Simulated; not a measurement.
# SrHfN₂: crystal structure

SrHfN₂, trigonal, space group R3̄m (No. 166); a = 3.291 Å and c = 17.447 Å. The picture shows the structure after relaxing cell and atoms with LDA.

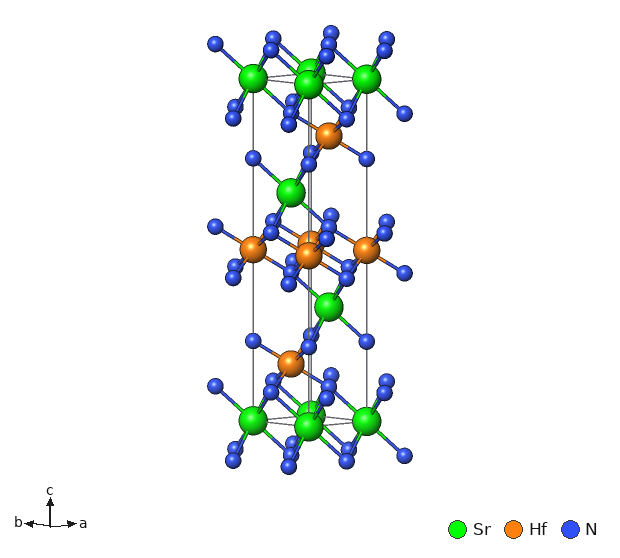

The frame is the conventional cell. Atoms beyond the cell are drawn where they complete the neighbours of those inside.

Each Sr has six N neighbours, 2.58 Å away. Around each Hf lie six N, at the corners of an octahedron, 2.23 Å away. The HfN₆ octahedra share edges with one another. Each N is bound to three Hf and three Sr. Taken together, the bonds run through the whole crystal in three dimensions.

With 3 formula units in a cell of 163.6 Å³ the density is 8.95 g/cm³. The run says nothing on whether this crystal structure is the stable one.

Cost of the run (cell relaxation, LDA, SrHfN2, 4 atoms, k-mesh 12×12×12, cutoff 420 eV): 12 s of wall time on 4 threads of Intel Xeon Platinum 8488C (Sapphire Rapids), shared host.
